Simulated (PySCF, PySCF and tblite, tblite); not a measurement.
# PhCHF2 (C₇H₆F₂): conformers and averaged spectra, part 2 of 3

PySCF and tblite. Atoms count from 0. Earlier steps stand in the parts before.

## 9. Couplings, conformer 1: B3LYP/pcJ-1+pcSseg-1

What the job is given:

```
{"job": {"xc": "B3LYP", "basis": {"default": "pcSseg-1", "H": "pcJ-1", "F": "pcJ-1"}, "nuclei": ["H", "F", "P", "Si", "B"], "kind": "j"}, "charge": 0, "multiplicity": 1}
F      2.758353    -0.417807     0.957352
C      2.185261     0.187886    -0.108896
F      2.657317    -0.439489    -1.211713
C      0.691645     0.079924    -0.037676
C      0.091289    -1.182925    -0.037955
C     -1.293265    -1.292348     0.031169
C     -2.084329    -0.143531     0.101346
C     -1.487911     1.114980     0.102887
C     -0.099296     1.225229     0.033420
H      2.526964     1.237346    -0.134259
H      0.716358    -2.076930    -0.093715
H     -1.762328    -2.278968     0.030167
H     -3.172010    -0.232483     0.154456
H     -2.104458     2.015006     0.157366
H      0.371995     2.212105     0.034138
```

Output:

```text
coarse grid: 13496 points
cycle   1  E = -469.8473835426  dE =  1.383e+00  |g| = 7.529e-01  |ddm| = 3.698e+00
cycle   2  E = -469.7441197270  dE =  1.033e-01  |g| = 1.130e+00  |ddm| = 1.279e+00
cycle   3  E = -469.9464192974  dE = -2.023e-01  |g| = 9.063e-02  |ddm| = 7.721e-01
cycle   4  E = -469.9475751840  dE = -1.156e-03  |g| = 5.919e-02  |ddm| = 1.388e-01
cycle   5  E = -469.9484531569  dE = -8.780e-04  |g| = 1.552e-02  |ddm| = 6.469e-02
cycle   6  E = -469.9485121903  dE = -5.903e-05  |g| = 4.614e-03  |ddm| = 1.669e-02
cycle   7  E = -469.9485174671  dE = -5.277e-06  |g| = 6.903e-04  |ddm| = 4.542e-03
final grid: 133896 points
cycle   8  E = -470.0244227670  dE = -1.060e-04  |g| = 7.322e-03  |ddm| = 3.702e-02
cycle   9  E = -470.0244152442  dE =  7.523e-06  |g| = 1.002e-02  |ddm| = 1.349e-02
cycle  10  E = -470.0244332763  dE = -1.803e-05  |g| = 8.326e-04  |ddm| = 7.817e-03
cycle  11  E = -470.0244333784  dE = -1.021e-07  |g| = 3.453e-04  |ddm| = 9.125e-04
cycle  12  E = -470.0244334025  dE = -2.417e-08  |g| = 1.180e-04  |ddm| = 3.564e-04
cycle  13  E = -470.0244334060  dE = -3.492e-09  |g| = 3.656e-05  |ddm| = 1.388e-04
cycle  14  E = -470.0244334064  dE = -3.525e-10  |g| = 7.742e-06  |ddm| = 3.785e-05
converged SCF energy = -470.0244334064

Indirect spin-spin couplings (Hz)
  i      j    bonds     total        FC       PSO       DSO        SD
  0 F    2 F    2    273.360    66.407   118.906    -0.553    88.599
  0 F    9 H    2     62.554    65.342     1.520    -0.856    -3.452
  0 F   10 H    4     -1.124    -1.046    -0.857     0.738     0.041
  0 F   11 H    5      0.690     0.684     0.535    -0.700     0.171
  0 F   12 H    6     -1.478    -1.586     0.842    -0.888     0.154
  0 F   13 H    5      1.227     1.259     0.996    -0.908    -0.120
  0 F   14 H    4     -1.549    -1.368     1.013    -0.585    -0.609
  2 F    9 H    2     62.370    65.096     1.581    -0.859    -3.448
  2 F   10 H    4     -0.764    -0.632    -1.024     0.855     0.036
  2 F   11 H    5      0.572     0.591     0.504    -0.686     0.163
  2 F   12 H    6     -1.306    -1.384     0.838    -0.892     0.132
  2 F   13 H    5      1.185     1.232     0.991    -0.926    -0.112
  2 F   14 H    4     -1.393    -1.195     1.013    -0.655    -0.557
  9 H   10 H    4     -0.561    -0.289     1.594    -1.866         -
  9 H   11 H    5      0.348     0.570     1.141    -1.363         -
  9 H   12 H    6     -0.198    -0.005     0.888    -1.081         -
  9 H   13 H    5     -0.160    -0.066     0.523    -0.616         -
 10 H   11 H    3      8.841     9.040     0.007    -0.207         -
 10 H   12 H    4      0.805     1.108     1.417    -1.720         -
 10 H   13 H    5      0.427     0.742     1.442    -1.758         -
 10 H   14 H    4      1.430     1.761     1.527    -1.858         -
 11 H   12 H    3      8.240     8.464     0.174    -0.399         -
 11 H   13 H    4      0.764     1.085     1.489    -1.810         -
 11 H   14 H    5      0.356     0.675     1.464    -1.784         -
 12 H   13 H    3      8.448     8.686     0.179    -0.418         -
 12 H   14 H    4      0.781     1.092     1.452    -1.763         -
 13 H   14 H    3      8.411     8.618     0.072    -0.279         -
```

It took 52 s on 1 thread of Arm Neoverse V2, shared host; peak memory 1.1 GiB.

Key values: HOMO -7.42 eV, LUMO -0.98 eV; dipole 2.36 D.

## 10. Couplings, conformer 2: B3LYP/pcJ-1+pcSseg-1

What the job is given:

```
{"job": {"xc": "B3LYP", "basis": {"default": "pcSseg-1", "H": "pcJ-1", "F": "pcJ-1"}, "nuclei": ["H", "F", "P", "Si", "B"], "kind": "j"}, "charge": 0, "multiplicity": 1}
F     -2.720879     1.093239    -0.450752
C     -2.192765     0.013057     0.167428
F     -2.727089    -1.093787    -0.396089
C     -0.693945     0.004861     0.041433
C      0.007904     1.208363    -0.049017
C      1.398811     1.199108    -0.124332
C      2.092418    -0.010183    -0.110114
C      1.391439    -1.212170    -0.023148
C      0.000597    -1.206376     0.052465
H     -2.524608     0.040225     1.221868
H     -0.540620     2.151937    -0.070988
H      1.944154     2.142584    -0.199469
H      3.183169    -0.016055    -0.170500
H      1.931059    -2.161891    -0.019435
H     -0.554059    -2.144925     0.108737
```

Output:

```text
coarse grid: 13496 points
cycle   1  E = -469.8475007729  dE =  1.386e+00  |g| = 7.510e-01  |ddm| = 3.694e+00
cycle   2  E = -469.7405900495  dE =  1.069e-01  |g| = 1.134e+00  |ddm| = 1.358e+00
cycle   3  E = -469.9463291255  dE = -2.057e-01  |g| = 9.606e-02  |ddm| = 8.377e-01
cycle   4  E = -469.9477026468  dE = -1.374e-03  |g| = 6.101e-02  |ddm| = 1.456e-01
cycle   5  E = -469.9486411503  dE = -9.385e-04  |g| = 1.576e-02  |ddm| = 6.566e-02
cycle   6  E = -469.9487017601  dE = -6.061e-05  |g| = 4.514e-03  |ddm| = 1.700e-02
cycle   7  E = -469.9487067962  dE = -5.036e-06  |g| = 6.361e-04  |ddm| = 4.532e-03
final grid: 133896 points
cycle   8  E = -470.0247239424  dE = -1.084e-04  |g| = 6.147e-03  |ddm| = 3.751e-02
cycle   9  E = -470.0247194060  dE =  4.536e-06  |g| = 8.035e-03  |ddm| = 1.161e-02
cycle  10  E = -470.0247318110  dE = -1.241e-05  |g| = 8.278e-04  |ddm| = 6.830e-03
cycle  11  E = -470.0247319001  dE = -8.905e-08  |g| = 3.146e-04  |ddm| = 8.885e-04
cycle  12  E = -470.0247319184  dE = -1.828e-08  |g| = 1.012e-04  |ddm| = 3.001e-04
cycle  13  E = -470.0247319208  dE = -2.411e-09  |g| = 3.502e-05  |ddm| = 1.269e-04
cycle  14  E = -470.0247319211  dE = -3.209e-10  |g| = 8.372e-06  |ddm| = 3.767e-05
converged SCF energy = -470.0247319211

Indirect spin-spin couplings (Hz)
  i      j    bonds     total        FC       PSO       DSO        SD
  0 F    2 F    2    255.925    33.408   135.931    -0.579    87.164
  0 F    9 H    2     67.544    71.009     0.953    -0.825    -3.593
  0 F   10 H    4      2.352     2.139    -1.180     1.493    -0.099
  0 F   11 H    5      0.316     0.353     0.513    -0.602     0.054
  0 F   12 H    6     -1.005    -0.826     0.820    -0.919    -0.080
  0 F   13 H    5      1.404     1.485     1.003    -1.061    -0.023
  0 F   14 H    4     -2.398    -1.689     0.756    -1.258    -0.207
  2 F    9 H    2     67.568    71.044     0.946    -0.825    -3.597
  2 F   10 H    4     -2.430    -1.728     0.772    -1.247    -0.227
  2 F   11 H    5      1.398     1.486     0.999    -1.057    -0.030
  2 F   12 H    6     -1.089    -0.921     0.824    -0.918    -0.074
  2 F   13 H    5      0.366     0.395     0.519    -0.605     0.057
  2 F   14 H    4      2.255     1.981    -1.093     1.464    -0.096
  9 H   10 H    4     -1.010    -0.956     0.159    -0.214         -
  9 H   11 H    5      0.273     0.432     0.804    -0.962         -
  9 H   12 H    6     -0.977    -0.796     0.836    -1.016         -
  9 H   13 H    5      0.265     0.421     0.793    -0.949         -
  9 H   14 H    4     -0.994    -0.952     0.094    -0.137         -
 10 H   11 H    3      8.790     8.983     0.020    -0.212         -
 10 H   12 H    4      0.796     1.099     1.424    -1.728         -
 10 H   13 H    5      0.393     0.708     1.447    -1.762         -
 10 H   14 H    4      1.509     1.843     1.516    -1.850         -
 11 H   12 H    3      8.310     8.544     0.178    -0.412         -
 11 H   13 H    4      0.787     1.110     1.490    -1.813         -
 11 H   14 H    5      0.394     0.710     1.448    -1.763         -
 12 H   13 H    3      8.309     8.542     0.178    -0.412         -
 12 H   14 H    4      0.794     1.098     1.425    -1.729         -
 13 H   14 H    3      8.786     8.980     0.021    -0.215         -
```

Run time: 53 s. Hardware: 1 thread of Arm Neoverse V2, shared host; peak memory 1.1 GiB.

In short: HOMO -7.40 eV, LUMO -0.89 eV; dipole 2.26 D.

## 11. The ensemble: properties at PBE0/pcSseg-1 in chloroform

What the job is given:

```
{"job": {"study": "conf", "smiles": "FC(F)c1ccccc1", "search": {"seed": 8018, "n_embed": 90, "ff_keep": 14, "window": 3.0, "nmax": 8, "temps": [200, 250, 298.15, 350, 400], "t_ref": 298.15, "order": 0.001, "geom": true}, "level": {"nmr": {"xc": "PBE0", "basis": "pcSseg-1", "solvent": "chloroform"}, "sp": {"xc": "B3LYP", "basis": "def2-SVPD", "solvent": "chloroform"}, "j": {"xc": "B3LYP", "basis": {"default": "pcSseg-1", "H": "pcJ-1", "F": "pcJ-1"}, "nuclei": ["H", "F", "P", "Si", "B"], "top": 4}}, "kind": "conf"}, "charge": 0, "multiplicity": 1}
F      2.758353    -0.417807     0.957352
C      2.185261     0.187886    -0.108896
F      2.657317    -0.439489    -1.211713
C      0.691645     0.079924    -0.037676
C      0.091289    -1.182925    -0.037955
C     -1.293265    -1.292348     0.031169
C     -2.084329    -0.143531     0.101346
C     -1.487911     1.114980     0.102887
C     -0.099296     1.225229     0.033420
H      2.526964     1.237346    -0.134259
H      0.716358    -2.076930    -0.093715
H     -1.762328    -2.278968     0.030167
H     -3.172010    -0.232483     0.154456
H     -2.104458     2.015006     0.157366
H      0.371995     2.212105     0.034138
```

Output:

```text
conformer  sym    E(xTB)   E(DFT)   G(298.15 K)  weight  dipole/D
    1     Cs      0.000    0.000    0.000   0.7494    2.910
    2     Cs      0.348    0.827    0.649   0.2506    2.777

mean shielding (ppm) by class
class atoms           200 K      250 K   298.15 K      350 K      400 K
  0 F  0,2           299.12    300.591     301.77    302.801    303.607
  1 C  1             65.466      65.54     65.598      65.65      65.69
  2 C  3             43.388     43.354     43.326     43.302     43.283
  3 C  4,8           51.807     51.936     52.039      52.13     52.201
  4 C  5,7           49.676     49.691     49.704     49.715     49.723
  5 C  6             47.021     47.107     47.175     47.235     47.282
  6 H  9             24.638     24.623     24.612     24.601     24.593
  7 H  10,14         23.387     23.394     23.399     23.404     23.407
  8 H  11,13         23.457     23.459     23.461     23.462     23.464
  9 H  12            23.444     23.447      23.45     23.453     23.455
```

The search (ETKDG and KDG, MMFF94s, GFN2-xTB) embedded 90 structures, kept 2 distinct ones after the force field and 2 after xTB; 2 were carried on (window 3.0 kcal/mol at the search's own energies). Energies: B3LYP/def2-SVPD in chloroform with D3(BJ).

Conformer by conformer (298 K):

```
no.  group  mirror pair  ΔE xTB  ΔE DFT    ΔG  weight (%)  μ (D)  F0–C1–C3–C4 (°)     A, B, C (GHz)
  1     Cs           no    0.00    0.00  0.00        74.9   2.91              -61  3.64, 1.08, 0.98
  2     Cs           no    0.35    0.83  0.65        25.1   2.78               30  3.60, 1.17, 0.90
```

Energies in kcal/mol. ΔG holds xTB vibrations and rotation, symmetry numbers and mirror pairs.

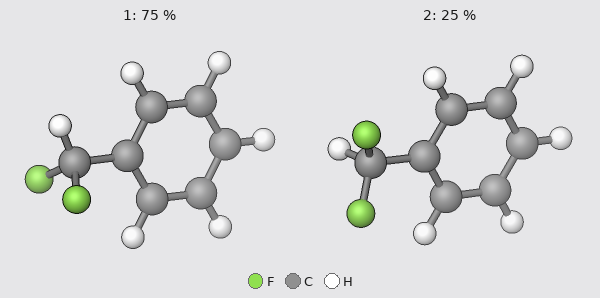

The conformers with their weights.

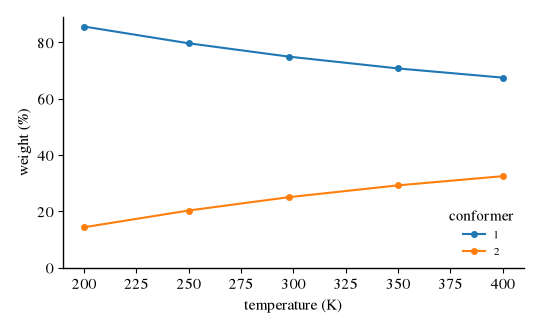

Weights against temperature.

Other ways of weighting, at the same temperature:

```
                                  scheme    1    2  mean μ (D)
                         DFT free energy   75   25        2.88
            DFT energy, symmetry counted   80   20        2.88
                        DFT energy alone   80   20        2.88
            xTB energy, symmetry counted   64   36        2.86
                         xTB free energy   57   43        2.85
                   lowest conformer only  100    0        2.91
                           equal weights   50   50        2.84
conformers found from three starts alone    0  100        2.78
```

Shifts against references run at the same level (13C TMS 185.2, 1H TMS 31.25, 19F CFCl3 179.6 ppm of shielding), by class of atoms, at 298 K:

```
   atoms                                               environment   no. 1   no. 2  average  measured
      C3                               substituted aromatic carbon   141.7   142.3    141.8         –
      C6                                               aromatic CH   138.3   136.9    138.0         –
  C5, C7                                               aromatic CH   135.5   135.3    135.5         –
  C4, C8                                               aromatic CH   133.7   131.5    133.1         –
      C1                 sp3 CH bonded to 2 F, on an aromatic ring   119.9   118.6    119.6         –
H10, H14                                hydrogen on an aromatic CH    7.88    7.77     7.85         –
     H12                                hydrogen on an aromatic CH    7.81    7.75     7.80         –
H11, H13                                hydrogen on an aromatic CH    7.79    7.76     7.79         –
      H9  hydrogen on an sp3 CH bonded to 2 F, on an aromatic ring    6.57    6.82     6.64         –
  F0, F2                                   fluorine of a CF2 group  -115.9  -140.7   -122.1    -111.2
```

Measured: G. Saielli, R. Bini, A. Bagno, Computational 19F NMR. 2. Organic compounds, RSC Adv. 2014, ESI (exp. from Berger-Braun-Kalinowski 1994 and Everett 1995).

Couplings (Hz, B3LYP/pcJ-1+pcSseg-1; one pair named for each class, the eight largest averages at most for each number of bonds), from conformers that hold 100 % of the weight:

```
   pair  bonds  no. 1  no. 2  average
  F0–F2      2  273.4  255.9    269.0
  F0–H9      2   62.5   67.6     63.7
H10–H11      3    8.6    8.8      8.7
H11–H12      3    8.3    8.3      8.3
H10–H14      4    1.4    1.5      1.4
 F0–H10      4   -1.2   -0.1     -0.9
H10–H12      4    0.8    0.8      0.8
H11–H13      4    0.8    0.8      0.8
```

Effective distances for nuclear Overhauser effects, ⟨r⁻⁶⟩^(−1/6) as a mean over all pairs of two classes, so longer than the nearest pair where a class holds remote atoms (Å): H11···H12 2.49; H9···H10 2.72; H10···H11 2.79.

[end of part 2 of 3]
